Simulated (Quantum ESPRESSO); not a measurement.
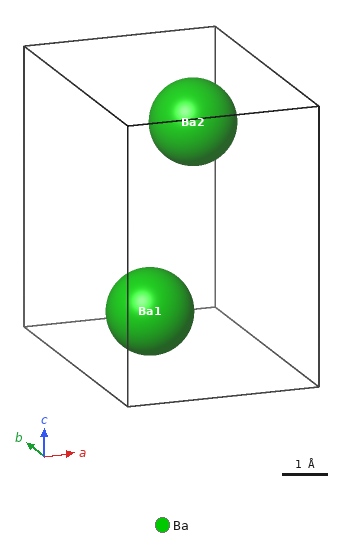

*The structure (spheres-only view of the cell of the calculation, seen at an oblique angle; atoms are numbered from 1 in the order of the input). An atom can appear more than once, as a periodic image.*

**Run report: Ba, band-structure run (part 1 of 4)**

The run: band-structure run of Ba (Cmcm, 2 atoms in the cell). Method and program: Kohn-Sham DFT of a periodic cell, SOGGA, SG15 PBE 1.2, no spin polarisation (Quantum ESPRESSO 7.5).

The structure derives from a Materials Project entry.

Log
```
This program is part of the open-source Quantum ESPRESSO suite
     for quantum simulation of materials; please cite
         "P. Giannozzi et al., J. Phys.:Condens. Matter 21 395502 (2009);
         "P. Giannozzi et al., J. Phys.:Condens. Matter 29 465901 (2017);
         "P. Giannozzi et al., J. Chem. Phys. 152 154105 (2020);
          URL
     in publications or presentations arising from this work. More details at

     IMPORTANT: XC functional enforced from input :
     Exchange-correlation= XC-000I-000I-150L-130L-000I-000I
                           (   0   0 150 130   0   0   0)
     Any further DFT definition will be discarded
     Please, verify this is what you really want

     G-vector sticks info
     --------------------
     sticks:   dense  smooth     PW     G-vecs:    dense   smooth      PW
     Sum         913     913    269                34621    34621    5667

     Using Slab Decomposition

     bravais-lattice index     =            9
     lattice parameter (alat)  =      13.5749  a.u.
     unit-cell volume          =     877.2712 (a.u.)^3
     number of atoms/cell      =            2
     number of atomic types    =            1
     number of electrons       =        20.00
     number of Kohn-Sham states=           16
     kinetic-energy cutoff     =      44.0000  Ry
     charge density cutoff     =     176.0000  Ry
     scf convergence threshold =      4.0E-10
     mixing beta               =       0.5000
     number of iterations used =            8  plain     mixing
     Exchange-correlation= XC-000I-000I-150L-130L-000I-000I
                           (   0   0 150 130   0   0   0)

     celldm(1)=  13.574937  celldm(2)=   0.700741  celldm(3)=   1.000905
     celldm(4)=   0.000000  celldm(5)=   0.000000  celldm(6)=   0.000000

     crystal axes: (cart. coord. in units of alat)
               a(1) = (   0.500000   0.350371   0.000000 )
               a(2) = (  -0.500000   0.350371   0.000000 )
               a(3) = (   0.000000   0.000000   1.000905 )

     reciprocal axes: (cart. coord. in units 2 pi/alat)
               b(1) = (  1.000000  1.427060 -0.000000 )
               b(2) = ( -1.000000  1.427060  0.000000 )
               b(3) = (  0.000000 -0.000000  0.999096 )

     PseudoPot. # 1 for Ba read from file:
     Ba_ONCV_PBE-1.2.upf
     Pseudo is Norm-conserving, Zval = 10.0
     Generated using ONCVPSP code by D. R. Hamann
     Using radial grid of  602 points,  8 beta functions with:
                l(1) =   0
                l(2) =   0
                l(3) =   1
                l(4) =   1
                l(5) =   2
                l(6) =   2
                l(7) =   3
                l(8) =   3

     atomic species   valence    mass     pseudopotential
     Ba               10.00   137.32700     Ba( 1.00)

      8 Sym. Ops., with inversion, found ( 4 have fractional translation)

                                    s                        frac. trans.

      isym =  1     identity

 cryst.   s( 1) = (     1          0          0      )
                  (     0          1          0      )
                  (     0          0          1      )

 cart.    s( 1) = (  1.0000000  0.0000000  0.0000000 )
                  (  0.0000000  1.0000000  0.0000000 )
                  (  0.0000000  0.0000000  1.0000000 )

      isym =  2     180 deg rotation - cart. axis [0,0,1]

 cryst.   s( 2) = (    -1          0          0      )    f =(  0.0000000 )
                  (     0         -1          0      )       (  0.0000000 )
                  (     0          0          1      )       (  0.5000000 )

 cart.    s( 2) = ( -1.0000000  0.0000000  0.0000000 )    f =(  0.0000000 )
                  (  0.0000000 -1.0000000  0.0000000 )       (  0.0000000 )
                  (  0.0000000  0.0000000  1.0000000 )       (  0.5004523 )

      isym =  3     180 deg rotation - cart. axis [0,1,0]

 cryst.   s( 3) = (     0          1          0      )    f =(  0.0000000 )
                  (     1          0          0      )       (  0.0000000 )
                  (     0          0         -1      )       (  0.5000000 )

 cart.    s( 3) = ( -1.0000000  0.0000000  0.0000000 )    f =(  0.0000000 )
                  (  0.0000000  1.0000000  0.0000000 )       (  0.0000000 )
                  (  0.0000000  0.0000000 -1.0000000 )       (  0.5004523 )

      isym =  4     180 deg rotation - cart. axis [1,0,0]

 cryst.   s( 4) = (     0         -1          0      )
                  (    -1          0          0      )
                  (     0          0         -1      )

 cart.    s( 4) = (  1.0000000  0.0000000  0.0000000 )
                  (  0.0000000 -1.0000000  0.0000000 )
                  (  0.0000000  0.0000000 -1.0000000 )

      isym =  5     inversion

 cryst.   s( 5) = (    -1          0          0      )
                  (     0         -1          0      )
                  (     0          0         -1      )

 cart.    s( 5) = ( -1.0000000  0.0000000  0.0000000 )
                  (  0.0000000 -1.0000000  0.0000000 )
                  (  0.0000000  0.0000000 -1.0000000 )

      isym =  6     inv. 180 deg rotation - cart. axis [0,0,1]

 cryst.   s( 6) = (     1          0          0      )    f =(  0.0000000 )
                  (     0          1          0      )       (  0.0000000 )
                  (     0          0         -1      )       (  0.5000000 )

 cart.    s( 6) = (  1.0000000  0.0000000  0.0000000 )    f =(  0.0000000 )
                  (  0.0000000  1.0000000  0.0000000 )       (  0.0000000 )
                  (  0.0000000  0.0000000 -1.0000000 )       (  0.5004523 )

      isym =  7     inv. 180 deg rotation - cart. axis [0,1,0]

 cryst.   s( 7) = (     0         -1          0      )    f =(  0.0000000 )
                  (    -1          0          0      )       (  0.0000000 )
                  (     0          0          1      )       (  0.5000000 )

 cart.    s( 7) = (  1.0000000  0.0000000  0.0000000 )    f =(  0.0000000 )
                  (  0.0000000 -1.0000000  0.0000000 )       (  0.0000000 )
                  (  0.0000000  0.0000000  1.0000000 )       (  0.5004523 )

      isym =  8     inv. 180 deg rotation - cart. axis [1,0,0]

 cryst.   s( 8) = (     0          1          0      )
                  (     1          0          0      )
                  (     0          0          1      )

 cart.    s( 8) = ( -1.0000000  0.0000000  0.0000000 )
                  (  0.0000000  1.0000000  0.0000000 )
                  (  0.0000000  0.0000000  1.0000000 )

     point group D_2h (mmm)
     there are  8 classes
     the character table:

       E     C2    C2'   C2''  i     s_v   s_v'  s_v''
A_g    1.00  1.00  1.00  1.00  1.00  1.00  1.00  1.00
B_1g   1.00  1.00 -1.00 -1.00  1.00  1.00 -1.00 -1.00
B_2g   1.00 -1.00  1.00 -1.00  1.00 -1.00  1.00 -1.00
B_3g   1.00 -1.00 -1.00  1.00  1.00 -1.00 -1.00  1.00
A_u    1.00  1.00  1.00  1.00 -1.00 -1.00 -1.00 -1.00
B_1u   1.00  1.00 -1.00 -1.00 -1.00 -1.00  1.00  1.00
B_2u   1.00 -1.00  1.00 -1.00 -1.00  1.00 -1.00  1.00
B_3u   1.00 -1.00 -1.00  1.00 -1.00  1.00  1.00 -1.00

     the symmetry operations in each class and the name of the first element:

     E        1
          identity
     C2       2
          180 deg rotation - cart. axis [0,0,1]
     C2'      4
          180 deg rotation - cart. axis [1,0,0]
     C2''     3
          180 deg rotation - cart. axis [0,1,0]
     i        5
          inversion
     s_v      6
          inv. 180 deg rotation - cart. axis [0,0,1]
     s_v'     8
          inv. 180 deg rotation - cart. axis [1,0,0]
     s_v''    7
          inv. 180 deg rotation - cart. axis [0,1,0]

   Cartesian axes

     site n.     atom                  positions (alat units)
         1        Ba     tau(   1) = (   0.0000000   0.1774459   0.2502261  )
         2        Ba     tau(   2) = (   0.0000000   0.5232954   0.7506784  )

   Crystallographic axes

     site n.     atom                  positions (cryst. coord.)
         1        Ba     tau(   1) = (  0.2532260  0.2532260  0.2500000  )
         2        Ba     tau(   2) = (  0.7467740  0.7467740  0.7500000  )

     number of k points=    75  Marzari-Vanderbilt smearing, width (Ry)=  0.0100
                       cart. coord. in units 2pi/alat
        k(    1) = (   0.0000000   0.0000000   0.0000000), wk =   0.0049383
        k(    2) = (   0.0000000   0.0000000   0.1998193), wk =   0.0098765
        k(    3) = (   0.0000000   0.0000000   0.3996385), wk =   0.0098765
        k(    4) = (  -0.1111111   0.1585622   0.0000000), wk =   0.0197531
        k(    5) = (  -0.1111111   0.1585622   0.1998193), wk =   0.0395062
        k(    6) = (  -0.1111111   0.1585622   0.3996385), wk =   0.0395062
        k(    7) = (  -0.2222222   0.3171245   0.0000000), wk =   0.0197531
        k(    8) = (  -0.2222222   0.3171245   0.1998193), wk =   0.0395062
        k(    9) = (  -0.2222222   0.3171245   0.3996385), wk =   0.0395062
        k(   10) = (  -0.3333333   0.4756867   0.0000000), wk =   0.0197531
        k(   11) = (  -0.3333333   0.4756867   0.1998193), wk =   0.0395062
        k(   12) = (  -0.3333333   0.4756867   0.3996385), wk =   0.0395062
        k(   13) = (  -0.4444444   0.6342490   0.0000000), wk =   0.0197531
        k(   14) = (  -0.4444444   0.6342490   0.1998193), wk =   0.0395062
        k(   15) = (  -0.4444444   0.6342490   0.3996385), wk =   0.0395062
        k(   16) = (   0.0000000   0.3171245   0.0000000), wk =   0.0098765
        k(   17) = (   0.0000000   0.3171245   0.1998193), wk =   0.0197531
        k(   18) = (   0.0000000   0.3171245   0.3996385), wk =   0.0197531
        k(   19) = (  -0.1111111   0.4756867   0.0000000), wk =   0.0197531
        k(   20) = (  -0.1111111   0.4756867   0.1998193), wk =   0.0395062
        k(   21) = (  -0.1111111   0.4756867   0.3996385), wk =   0.0395062
        k(   22) = (  -0.2222222   0.6342490   0.0000000), wk =   0.0197531
        k(   23) = (  -0.2222222   0.6342490   0.1998193), wk =   0.0395062
        k(   24) = (  -0.2222222   0.6342490   0.3996385), wk =   0.0395062
        k(   25) = (  -0.3333333   0.7928112   0.0000000), wk =   0.0197531
        k(   26) = (  -0.3333333   0.7928112   0.1998193), wk =   0.0395062
        k(   27) = (  -0.3333333   0.7928112   0.3996385), wk =   0.0395062
        k(   28) = (   0.5555556  -0.4756867   0.0000000), wk =   0.0197531
        k(   29) = (   0.5555556  -0.4756867   0.1998193), wk =   0.0395062
        k(   30) = (   0.5555556  -0.4756867   0.3996385), wk =   0.0395062
        k(   31) = (   0.4444444  -0.3171245   0.0000000), wk =   0.0197531
        k(   32) = (   0.4444444  -0.3171245   0.1998193), wk =   0.0395062
        k(   33) = (   0.4444444  -0.3171245   0.3996385), wk =   0.0395062
        k(   34) = (   0.3333333  -0.1585622   0.0000000), wk =   0.0197531
        k(   35) = (   0.3333333  -0.1585622   0.1998193), wk =   0.0395062
        k(   36) = (   0.3333333  -0.1585622   0.3996385), wk =   0.0395062
        k(   37) = (   0.2222222  -0.0000000   0.0000000), wk =   0.0098765
        k(   38) = (   0.2222222  -0.0000000   0.1998193), wk =   0.0197531
        k(   39) = (   0.2222222  -0.0000000   0.3996385), wk =   0.0197531
        k(   40) = (   0.0000000   0.6342490   0.0000000), wk =   0.0098765
        k(   41) = (   0.0000000   0.6342490   0.1998193), wk =   0.0197531
        k(   42) = (   0.0000000   0.6342490   0.3996385), wk =   0.0197531
        k(   43) = (  -0.1111111   0.7928112   0.0000000), wk =   0.0197531
        k(   44) = (  -0.1111111   0.7928112   0.1998193), wk =   0.0395062
        k(   45) = (  -0.1111111   0.7928112   0.3996385), wk =   0.0395062
        k(   46) = (  -0.2222222   0.9513734   0.0000000), wk =   0.0197531
        k(   47) = (  -0.2222222   0.9513734   0.1998193), wk =   0.0395062
        k(   48) = (  -0.2222222   0.9513734   0.3996385), wk =   0.0395062
        k(   49) = (   0.6666667  -0.3171245   0.0000000), wk =   0.0197531
        k(   50) = (   0.6666667  -0.3171245   0.1998193), wk =   0.0395062
        k(   51) = (   0.6666667  -0.3171245   0.3996385), wk =   0.0395062
        k(   52) = (   0.5555556  -0.1585622   0.0000000), wk =   0.0197531
        k(   53) = (   0.5555556  -0.1585622   0.1998193), wk =   0.0395062
        k(   54) = (   0.5555556  -0.1585622   0.3996385), wk =   0.0395062
        k(   55) = (   0.4444444   0.0000000   0.0000000), wk =   0.0098765
        k(   56) = (   0.4444444   0.0000000   0.1998193), wk =   0.0197531
        k(   57) = (   0.4444444   0.0000000   0.3996385), wk =   0.0197531
        k(   58) = (   0.0000000   0.9513734   0.0000000), wk =   0.0098765
        k(   59) = (   0.0000000   0.9513734   0.1998193), wk =   0.0197531
        k(   60) = (   0.0000000   0.9513734   0.3996385), wk =   0.0197531
        k(   61) = (  -0.1111111   1.1099357   0.0000000), wk =   0.0197531
        k(   62) = (  -0.1111111   1.1099357   0.1998193), wk =   0.0395062
        k(   63) = (  -0.1111111   1.1099357   0.3996385), wk =   0.0395062
        k(   64) = (   0.7777778  -0.1585622   0.0000000), wk =   0.0197531
        k(   65) = (   0.7777778  -0.1585622   0.1998193), wk =   0.0395062
        k(   66) = (   0.7777778  -0.1585622   0.3996385), wk =   0.0395062
        k(   67) = (   0.6666667  -0.0000000   0.0000000), wk =   0.0098765
        k(   68) = (   0.6666667  -0.0000000   0.1998193), wk =   0.0197531
        k(   69) = (   0.6666667  -0.0000000   0.3996385), wk =   0.0197531
        k(   70) = (   0.0000000   1.2684979   0.0000000), wk =   0.0098765
        k(   71) = (   0.0000000   1.2684979   0.1998193), wk =   0.0197531
        k(   72) = (   0.0000000   1.2684979   0.3996385), wk =   0.0197531
        k(   73) = (   0.8888889   0.0000000   0.0000000), wk =   0.0098765
        k(   74) = (   0.8888889   0.0000000   0.1998193), wk =   0.0197531
        k(   75) = (   0.8888889  -0.0000000   0.3996385), wk =   0.0197531
```

Cost: the SOGGA band structure behind this (2 atoms in its input) took 1.9 min on one thread of Intel Xeon Platinum 8581C (Emerald Rapids). The host was shared with other jobs.
